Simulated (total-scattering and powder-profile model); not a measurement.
# CuMoO₄: the same powder, randomly packed and textured

CuMoO₄, monoclinic, space group P2₁/c (No. 14), a = 8.348 Å, b = 9.562 Å, c = 10.296 Å and β = 124.5° (computed by DFT). The lines were simulated for Cu Kα₁ and Kα₂ radiation, once for crystallites that point in all directions alike and once for a sample with a preferred orientation. Lines that stand closer than their width are drawn as one, and each pattern is scaled to its own strongest.

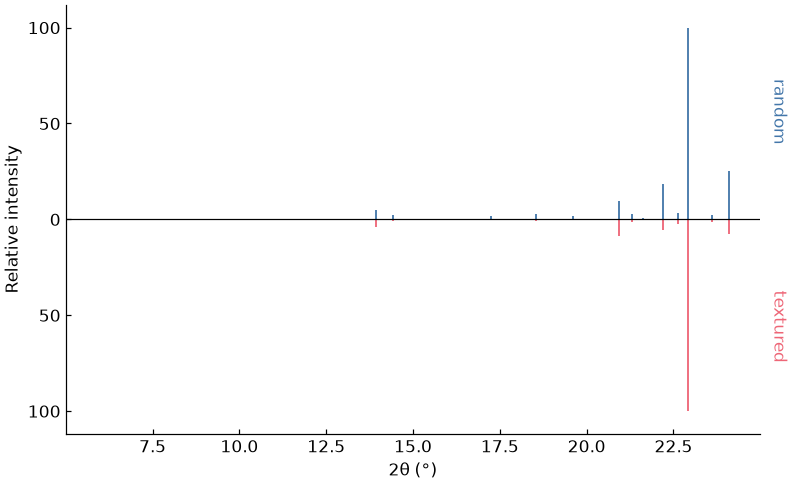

The clearest sign is the peak at 24.1°, (212̄): 25 % of the strongest in the random powder, 8 % in the textured one. The texture follows the March–Dollase function with parameter 0.5, under 1: crystallites lie mostly with (111) planes parallel to the sample's surface, as plates do, and reflections of planes near to them gain. Positions don't change, so such a pattern still fits the lattice but not the intensities that the structure alone would give. The structure is taken as given: this run doesn't tell whether it is the form that the compound takes at room conditions.
